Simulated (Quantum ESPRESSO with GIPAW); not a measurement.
# Reading a static ¹³C powder pattern: Mg₂C₃

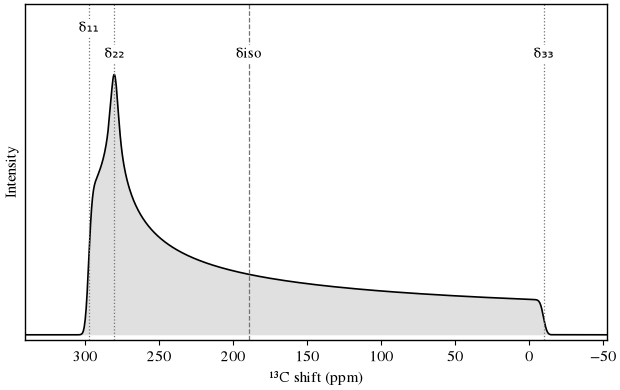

Mg₂C₃ in the monoclinic space group C2/m. GIPAW with PBE, as programmed for Quantum ESPRESSO, gave the shielding tensors, after the atoms had been relaxed in the given cell. Shifts (zero: tetramethylsilane) follow from the shieldings by a line fitted to 5 measured values of other solids, which scatter about it by 1.3 ppm. The plot shows what one of the C sites, C(1), would give in a powder that doesn't spin, from the shielding tensor alone; couplings to other nuclei are left out, and 4.4 ppm of broadening is added. The tensor is scaled by the slope of the line, as the shift is.

C(1) has two C at 1.33 Å. The pattern begins at δ₁₁ = 297.4 ppm, peaks at δ₂₂ = 280.0 ppm and ends at δ₃₃ = −9.9 ppm: the shifts with the field along each of the tensor's own axes. The span is 307.3 ppm and the skew 0.89. Fast spinning at the magic angle would gather all this into one line at the mean, 189.2 ppm.

Unless a measurement is named, the values are calculated.

Wall times in the study that this comes from, which may hold more runs than are used here (PBE, Mg2C3, 5 atoms, k-mesh 8×8×6, cutoff 65 Ry), all on 4 MPI ranks of Arm Neoverse V1, shared host:

| program | run | wall time |
| --- | --- | --- |
| Quantum ESPRESSO's pw.x | SCF | 40 s |
| Quantum ESPRESSO's gipaw.x | NMR shieldings | 17 min |

Each time is that of one step. Some steps read the files of earlier runs, which need not all be listed here.

[This study's Quantum ESPRESSO runs used a patched development version (8.0dev).]
